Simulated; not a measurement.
# Diffusion barrier of Cr in Ga

How high is the barrier in Ga when Cr trades places with a neighbouring Ga vacancy? Supercell of 16 sites; relaxed ends, then a climbing-image band.

Program: an electronic-structure code. Level of theory: DFT PBE, scalar-relativistic, plane waves, PAW. These are calculated values, not measurements.

2 further runs of the same task are left out: 2 set aside as unsound or not needed.

## Step 1: The system as given

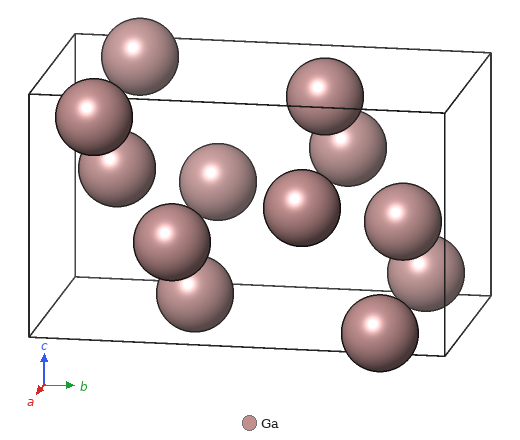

The starting structure, seen slightly off an axis (gallium pink). The cell drawn here is the conventional one.

Coordinates:

```
CELL_PARAMETERS angstrom
2.28651 -3.87036 0.00000
2.28651 3.87036 0.00000
0.00000 0.00000 4.58925
ATOMIC_POSITIONS crystal
Ga 0.65629 0.34371 0.41748
Ga 0.84371 0.15629 0.91748
Ga 0.34371 0.65629 0.58252
Ga 0.15629 0.84371 0.08252
```

It goes back to an entry of the Materials Project, which need not be the stable form.

This cell was relaxed beforehand with the same method: volume 20.31 Å³/atom, gap on the mesh none (metal).

## Step 2: The defect cell, relaxed

The supercell's rows are 1 1 -1; 1 1 1; 1 -1 0 in vectors of the relaxed cell. Atom 1 is the Cr that will move.

Input file input.yaml:

```yaml
crystal:
  lattice:
    - [4.5730242332, 0.0, -4.5892519258]
    - [4.5730242332, 0.0, 4.5892519258]
    - [0.0, -7.7407202003, 0.0]
  atoms:
    - { symbol: Cr, position: [0.0412599718, 0.4587400282, 0.1562923083], spin: 3.0 }
    - { symbol: Ga, position: [0.2912599718, 0.7087400282, 0.6562923083] }
    - { symbol: Ga, position: [0.5412599718, 0.9587400282, 0.1562923083] }
    - { symbol: Ga, position: [0.7912599718, 0.2087400282, 0.6562923083] }
    - { symbol: Ga, position: [0.7912599718, 0.7087400282, 0.3437076917] }
    - { symbol: Ga, position: [0.0412599718, 0.9587400282, 0.8437076917] }
    - { symbol: Ga, position: [0.2912599718, 0.2087400282, 0.3437076917] }
    - { symbol: Ga, position: [0.5412599718, 0.4587400282, 0.8437076917] }
    - { symbol: Ga, position: [0.2087400282, 0.7912599718, 0.3437076917] }
    - { symbol: Ga, position: [0.4587400282, 0.0412599718, 0.8437076917] }
    - { symbol: Ga, position: [0.7087400282, 0.2912599718, 0.3437076917] }
    - { symbol: Ga, position: [0.2087400282, 0.2912599718, 0.6562923083] }
    - { symbol: Ga, position: [0.4587400282, 0.5412599718, 0.1562923083] }
    - { symbol: Ga, position: [0.7087400282, 0.7912599718, 0.6562923083] }
    - { symbol: Ga, position: [0.9587400282, 0.0412599718, 0.1562923083] }
basis:
  ecutwfc: 420
  xc_grid: 2
kpoints:
  mp_grid: { grid: [4, 4, 3], shift: [0.5, 0.5, 0.0] }
hamiltonian:
  xc: pbe
scf:
  occupations: { method: gaussian, width: 0.1 }
output:
  forces: true
  stress: false
  eigenvalues: true
  populations: true
  write_density: true
  write_potential: true
  elf: true
  volumetric_format: npy
magnetization:
  spin_polarized: true
relax:
  adjacent_minimum: "off"
  f_tol: 0.02
  max_steps: 60
```

On the command line:

```bash
$ dft run input.yaml --threads 4 --pin off --max-ram 8192MiB --backend cpu --events-out ev --progress --plain --runs-dir out
```

The program printed (excerpt; [...] marks lines left out):

```text
Warning: RAYON_NUM_THREADS=4 ignored (pool sized by the plan → 4); use --threads N
[...]
Pseudopotentials: kind: paw
Pseudopotential: Cr, paw, valence charge 14, recommended cutoff 420 eV (normal), Cr.paw
Pseudopotential: Ga, paw, valence charge 13, recommended cutoff 420 eV (normal), Ga.paw
Functional definition: PBE
[...]
Crystal: 15 atoms, lattice volume = 324.905 Å³
Basis set: ecut = 420 eV, 6321 PW (Γ), exchange–correlation on 90×90×108 points (8 copies of the dense FFT grid, shifted against one another)
Bands: 120, of which v1, the nominal top of the filled ones, is band 98 counted from 1 (97 counted from 0)
Symmetry: 2 space group operations
Space group: Cm (ITA 8), of the structure as read, at distance tolerance 6.9e-5 Å
[...]
spin=Collinear: Kerker preconditioning applied to the charge; magnetization (m = ρ↑ − ρ↓) channel mixes plain (no charge-response kernel on spin).
[...]
relax step   1: F+E_penalty+E_count = -56337.87471294 eV  Δ(F+E_penalty+E_count) = +0.000e0 eV  max|allowed force component| = 3.704e-1 eV/Å  Δτ_max = 0.0000 Å  (13 SCF iters, dr2 threshold 1.00e-5 eV, accepted)
[...]
relax step   5: F+E_penalty+E_count = -56338.11581791 eV  Δ(F+E_penalty+E_count) = -2.203e-2 eV  max|allowed force component| = 6.337e-2 eV/Å  Δτ_max = 0.1536 Å  (9 SCF iters, dr2 threshold 4.53e-6 eV, accepted)
[...]
relax step   6: F+E_penalty+E_count = -56338.12065298 eV  Δ(F+E_penalty+E_count) = -4.835e-3 eV  max|allowed force component| = 5.306e-2 eV/Å  Δτ_max = 0.0586 Å  (9 SCF iters, dr2 threshold 1.47e-6 eV, accepted)
[...]
[...]
```

## Step 3: More of the same log: Cr on a Ga site beside a Ga vacancy, charge +0, atoms relaxed

The log, continued:

```text
relax step   7: F+E_penalty+E_count = -56338.12246612 eV  Δ(F+E_penalty+E_count) = -1.813e-3 eV  max|allowed force component| = 8.323e-3 eV/Å  Δτ_max = 0.0318 Å  (8 SCF iters, dr2 threshold 1.03e-6 eV, accepted)
iter 1 solved again at ethr=3.71e-11 eV; its pass at ethr=3.10e-3 eV (dr2=7.28e-8 eV) is discarded
SCF iter   1: F=—  HF=-56338.122467 eV  |F-HF|=—  |Δ(HF+E_count)|=         —  Δρ=1.39e-6 (↑1.39e-6 ↓1.23e-6)  dr2=7.27e-8  dr2_m=1.18e-10  M=4.207 μB ∫|m|=4.708 μB  β_m=0.65  ethr=3.71e-11  ⟨swp⟩=1.0  Hψ=9088  notcnv=0
preconditioner: auto → Kerker (q_TF=auto, 2.481 Å⁻¹)  [metal: Δε(μ)=0.048 eV  Ē_g=14.993 eV  σ=0.100 eV  W_gap=0.26  n_scr=82 (ndim 8)  ℏωp=28.2 eV  f_vac=0.028  D(μ)=3.71/eV (n_scr^D=18)]
spin=Collinear: Kerker preconditioning applied to the charge; magnetization (m = ρ↑ − ρ↓) channel mixes plain (no charge-response kernel on spin).
SCF iter   2: F=—  HF=-56338.122467 eV  |F-HF|=—  |Δ(HF+E_count)|=   2.85e-8  Δρ=3.49e-6 (↑3.49e-6 ↓1.55e-6)  dr2=2.19e-7  dr2_m=3.40e-9  M=4.207 μB ∫|m|=4.709 μB  β_m=0.65  ethr=3.71e-11  ⟨swp⟩=2.0  Hψ=4119  notcnv=0
SCF iter   3: F=-56338.122467 eV  HF=-56338.122467 eV  |F-HF|=2.12e-9  |Δ(HF+E_count)|=   1.95e-8  Δρ=4.78e-7 (↑4.78e-7 ↓3.58e-7)  dr2=4.06e-9  dr2_m=8.36e-11  M=4.207 μB ∫|m|=4.708 μB  ethr=3.71e-11  ⟨swp⟩=5.0  Hψ=20491  notcnv=0
SCF 8 converged in 3 iterations: F = -56338.122467 eV  dr2 = 4.06e-9
relax step   8: F+E_penalty+E_count = -56338.12246670 eV  Δ(F+E_penalty+E_count) = -5.862e-7 eV  max|allowed force component| = 8.356e-3 eV/Å  Δτ_max = 0.0000 Å  (3 SCF iters, accepted)
SCF converged after 3 iterations
Magnetization: 4.2074 μB (100.1037 up, 95.8963 down)
Absolute magnetization: 4.7099 μB (∫|ρ↑−ρ↓|, with the PAW one-centre terms)
Spin contamination: 0.4357 ħ² per cell (⟨S²⟩ above its minimum at these occupations)
Per-site moments (μB) at R_I (Å): [(3.7115304615799, 1.1288041183511508), (0.002339794897886193, 1.0461540533293165), (0.01051705829530675, 1.0595943267309151), (0.002339794897886298, 1.0461540533293165), (-0.015516914225582918, 1.047474771786164), (0.002458047995682786, 1.0286610567037422), (-0.01431649564995803, 1.0486480265188043), (0.0024580479956831072, 1.0286610567037422), (-0.0014172125456667088, 1.0461540533293165), (0.0027724327904809784, 1.0595943267309151), (-0.001417212545666687, 1.0461540533293165), (0.0035545048302414862, 1.0486480265188043), (-0.004025806115009546, 1.0286610567037422), (-0.0012163742700136585, 1.047474771786164), (-0.004025806115010793, 1.0286610567037422)]
Free energy (F): -56338.122467 eV
Harris-Foulkes:  -56338.122467 eV  (|F-HF|=2.12e-9)
Internal energy: -56338.103893 eV  (E = F + TS)
E sigma→0 (E₀):  -56338.113180 eV
Entropy (-TS):   -0.018574 eV (-1.238 meV/atom)
Fermi energy:    7.862789 eV
--- Per-component energies (eV) ---
  E_band       = -1106.106264
  E_kinetic    = 1946.257043
  E_local      = -29880.875898  (includes V_loc(G=0)·N_el)
  E_nonlocal   = 6001.638225
  E_hartree    = 13876.870594
  E_xc         = -1103.062345
  E_vxc        = -982.484401  (∫ρ·V_xc dr)
  E_paw        = -29008.467656  (= ΣΔE_a)
  E_vpaw       = -5944.380804  (= ΣTr[D̂ρ^β])
  E_aug_tail   = -0.001251  (compensation charges beyond the density's cutoff)
  E_ewald      = -18170.462605
  E_smearing   = -0.018574  (= −TS)
  E_closure    = 0.000000  (closes the sum)
  Σ components = -56338.122467   (vs F -56338.122467, Δ=0.00e0)
--- Forces (eV/Å), atoms counted from 1 ---
  atom   1  Cr     0.00000000     0.00306037     0.00541424
  atom   2  Ga     0.00634522     0.00633602    -0.00154236
  atom   3  Ga     0.00000000     0.00181212    -0.00441656
  atom   4  Ga    -0.00634522     0.00633602    -0.00154236
  atom   5  Ga     0.00000000    -0.00161610    -0.00135462
  atom   6  Ga    -0.00330779    -0.00632128     0.00196931
  atom   7  Ga     0.00000000    -0.00308042     0.00486539
  atom   8  Ga     0.00330779    -0.00632128     0.00196931
  atom   9  Ga    -0.00266642    -0.00340597    -0.00115653
  atom  10  Ga     0.00000000    -0.00570879    -0.00476882
  atom  11  Ga     0.00266642    -0.00340597    -0.00115653
  atom  12  Ga     0.00000000     0.00835622     0.00100492
  atom  13  Ga     0.00639379    -0.00064244     0.00007080
  atom  14  Ga     0.00000000     0.00524113     0.00056821
  atom  15  Ga    -0.00639379    -0.00064244     0.00007080
  max |Σ_I F_I| component: 4.80e-6 eV/Å
--- Band table (eV; the first three rows and the last of 32) ---
  k-point 0 ↑: bands = ["-64.6730", "-36.0768", "-36.0719", "-36.0681", "-7.1499", "-7.1344", "-7.1149", "-7.0984", "-7.0902", "-7.0873", "-7.0773", "-7.0703", "-7.0670", "-7.0523", "-7.0446", "-7.0417", "-7.0322", "-7.0158", "-7.0146", "-7.0094", "-7.0034", "-6.9963", "-6.9924", "-6.9864", "-6.9776", "-6.9738", "-6.9647", "-6.9615", "-6.9518", "-6.9488", "-6.9428", "-6.9340", "-6.9210", "-6.9162", "-6.9115", "-6.9030", "-6.8909", "-6.8822", "-6.8763", "-6.8680", "-6.8606", "-6.8519", "-6.8384", "-6.8329", "-6.8286", "-6.8226", "-6.8151", "-6.8079", "-6.8021", "-6.7956", "-6.7829", "-6.7764", "-6.7713", "-6.7574", "-6.7526", "-6.7434", "-6.7332", "-6.7248", "-6.7198", "-6.7180", "-6.7101", "-6.6948", "-6.6912", "-6.6833", "-6.6694", "-6.6587", "-6.6580", "-6.6505", "-6.6434", "-6.6363", "-6.6272", "-6.6210", "-6.6103", "-6.6011", "-2.2976", "-0.6317", "0.0693", "0.4136", "1.3064", "1.5961", "1.8230", "2.2499", "2.4060", "3.2450", "3.6003", "4.0910", "4.7222", "4.7601", "4.8726", "5.4624", "5.6873", "5.8725", "6.1007", "6.2598", "6.4638", "6.6991", "6.8008", "6.9458", "7.3034", "7.4374", "7.6269", "8.1756", "8.8261", "8.9140", "9.6983", "9.9894", "10.3460", "10.9533", "10.9947", "11.3057", "11.3558", "11.7608", "11.9849", "12.3352", "12.4043", "12.6874", "12.9354", "13.1897", "13.4741", "13.7380"]
[... 3 lines left out ...]
--- Relaxed structure (8 steps of the walk, 8 accepted, 0 SCFs on fresh bases) ---
  F+E_penalty+E_count = -56338.12246670 eV   max|allowed force component| = 8.356e-3 eV/Å
  atoms:
    - { symbol: Cr, position: [0.051016459675375936, 0.44898354032462395, 0.14368318572504762] }
    - { symbol: Ga, position: [0.21626711213423316, 0.7290130737639651, 0.6654384570265028] }
    - { symbol: Ga, position: [0.5437973266974081, 0.9562026733025917, 0.1559262564019254] }
    - { symbol: Ga, position: [0.7709869262360347, 0.2837328878657668, 0.6654384570265028] }
    - { symbol: Ga, position: [0.7996505572497616, 0.7003494427502381, 0.3337857731786605] }
    - { symbol: Ga, position: [-0.007530189346510785, 1.005620719853237, 0.8427424909261189] }
    - { symbol: Ga, position: [0.29557640217440906, 0.20442359782559086, 0.3473865987404652] }
    - { symbol: Ga, position: [0.49437928014676297, 0.5075301893465107, 0.8427424909261189] }
    - { symbol: Ga, position: [0.21836412838394914, 0.771572633110085, 0.33974961405184995] }
    - { symbol: Ga, position: [0.49866393339877296, 0.0013360666012269262, 0.8284257489364463] }
    - { symbol: Ga, position: [0.7284273668899149, 0.28163587161605086, 0.33974961405184995] }
    - { symbol: Ga, position: [0.22211114186962932, 0.2778888581303706, 0.6640391137966243] }
    - { symbol: Ga, position: [0.4661908684042266, 0.5261359889206476, 0.1636523341704116] }
    - { symbol: Ga, position: [0.769494646806679, 0.7305053531933208, 0.6598798391710631] }
    - { symbol: Ga, position: [0.9738640110793524, 0.03380913159577342, 0.1636523341704116] }
--- Löwdin populations: 15 sites ---
  site symbol       q [e]    m [muB]
     0     Cr     13.2449     4.2215
     1     Ga     12.9810     0.0084
     2     Ga     12.9607     0.0368
     3     Ga     12.9810     0.0084
     4     Ga     13.0711    -0.0511
     5     Ga     13.0429     0.0061
     6     Ga     13.0588    -0.0582
     7     Ga     13.0429     0.0061
     8     Ga     13.0692     0.0033
     9     Ga     12.9620     0.0030
    10     Ga     13.0692     0.0033
    11     Ga     12.9987     0.0130
    12     Ga     13.1307    -0.0057
    13     Ga     12.9648    -0.0033
    14     Ga     13.1307    -0.0057
  spilling = 0.001486 (of n_electrons = 196.000000)
```

Run time: 4.5 min. Hardware: 4 threads of Intel Xeon Platinum 8488C (Sapphire Rapids), shared host; peak memory 1.8 GiB.

The steps of the relaxation:

```tsv
step	energy from step 1 (eV/cell)	largest force component (eV/Å)
1	0.0000	0.3704
2	-0.1087	0.1738
3	-0.1808	0.1116
4	-0.2191	0.1047
5	-0.2411	0.0634
6	-0.2459	0.0531
7	-0.2478	0.0083
8	-0.2478	0.0084
```

Step 1 is the start. Step 8 solves the same geometry again.

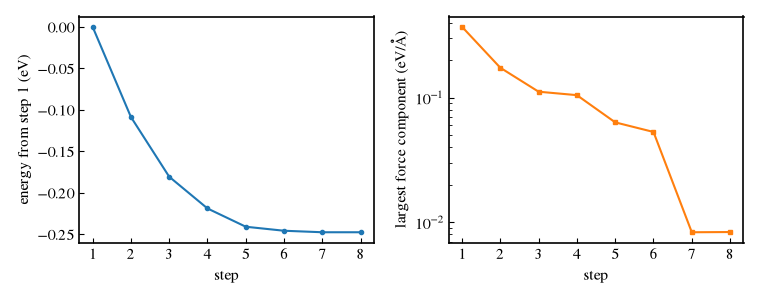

How energy and force went from step to step.

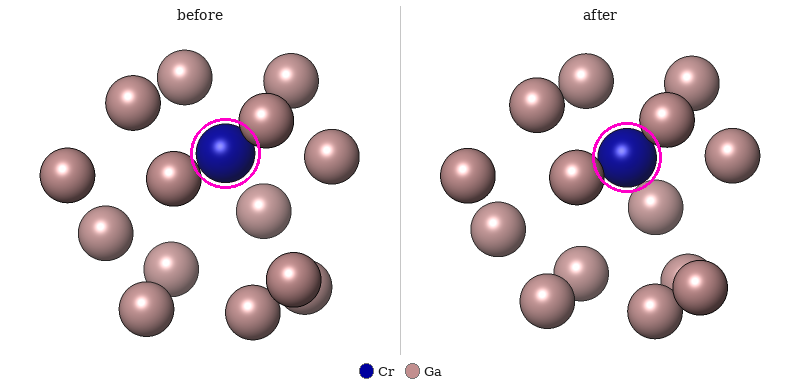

Before and after, at one scale. Each atom of the cell is drawn once, at one copy chosen for all pictures, so bonds across the cell's faces may be missing.

The atom that moved most is Ga14, by 0.56 Å.

Total moment 4.21 μB. The largest moments inside atomic spheres (μB): Cr1 (3.71).

For the maps the cell is shifted so that the defect's site lies at its middle.

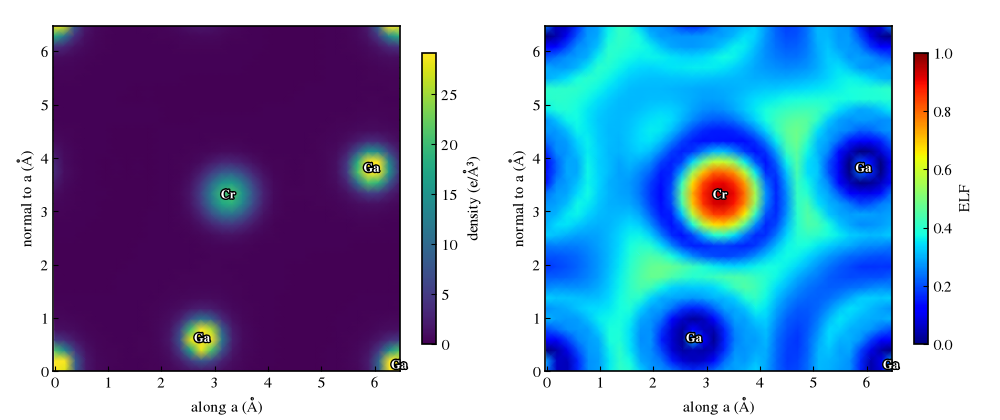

Density (left) and ELF (right) in a lattice plane of the grid's cell (edges 6.48 and 6.48 Å, at 0.515 of the third edge), which holds Cr and Ga. Only atoms in the plane are labelled; the density scale stops at 29.15 e/Å³. Both are smooth fields of the valence electrons: close to the nuclei they are not physical.

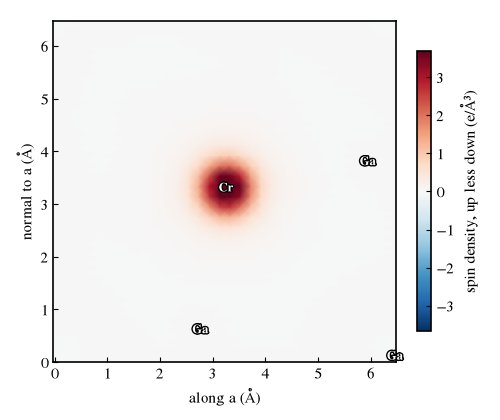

Spin density in a lattice plane of the grid's cell (edges 6.48 and 6.48 Å, at 0.515 of the third edge), which holds Cr and Ga.

Outside the cores ELF peaks at 0.67 on the Ga–Ga line, 1.3 Å from Ga; 0.67 between the atoms, 1.3 Å from Ga; 0.50 beside Ga, off the lines to its neighbours, 1.4 Å from Ga.

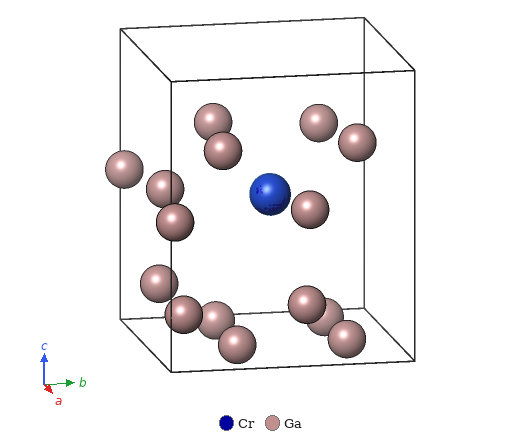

Surfaces of spin density at ±1.367 e/Å³ (blue: more up, orange: more down), with the defect at the middle of the cell.

[end of part 1 of 4]
